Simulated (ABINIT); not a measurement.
# Phonon dispersion of S

S in the cubic space group Fm3̄m, a = 3.907 Å. The plot shows phonons computed with LDA in ABINIT by density-functional perturbation theory on 4 × 4 × 4 wavevectors (a plane-wave cutoff of 490 eV and 16 × 16 × 16 k-points), at the computed lattice constants.

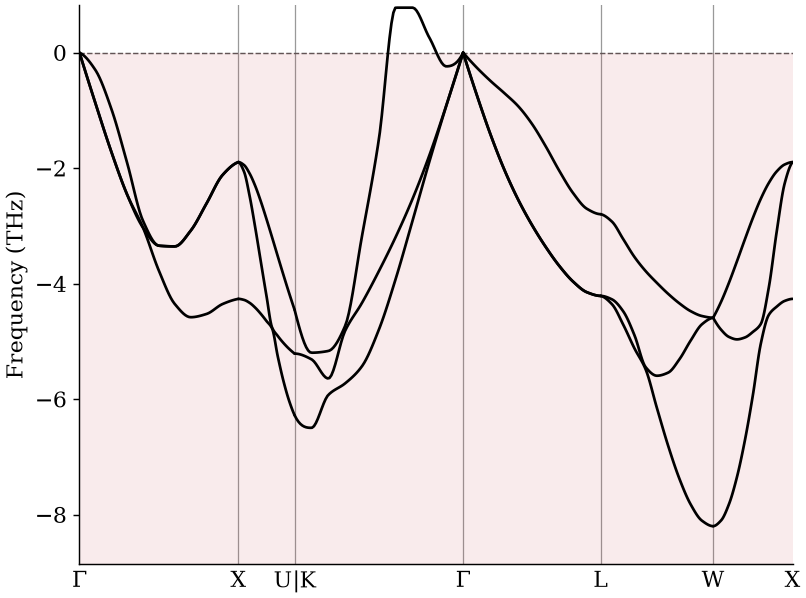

What lies below zero in the plot are imaginary frequencies. Three branches dip below zero; the softest mode has 8.20i THz, at W. A static lattice of this kind isn't a minimum of the energy with LDA: displacing the atoms along the softest mode lowers it.

The run says nothing on whether this crystal structure is the stable one.

The underlying crystal structure is not the ambient form of S, or its cell was measured under non-ambient conditions.

Wall times in the study that this comes from, which may hold more runs than are used here (ABINIT, LDA, S, 1 atom, k-mesh 16×16×16, cutoff 18 Ha), on shared hosts:

| run | q-mesh | hardware | wall time |
| --- | --- | --- | --- |
| single point | – | 4 MPI ranks of Arm Neoverse V1 | 5 s |
| phonons by linear response | 4×4×4 | 4 MPI ranks of Arm Neoverse V1 | 36 min |
| phonon dispersion | 4×4×4 | 1 thread of Arm Neoverse V1 | 0.53 s |

Each time is that of one step. Some steps read the files of earlier runs, which need not all be listed here.
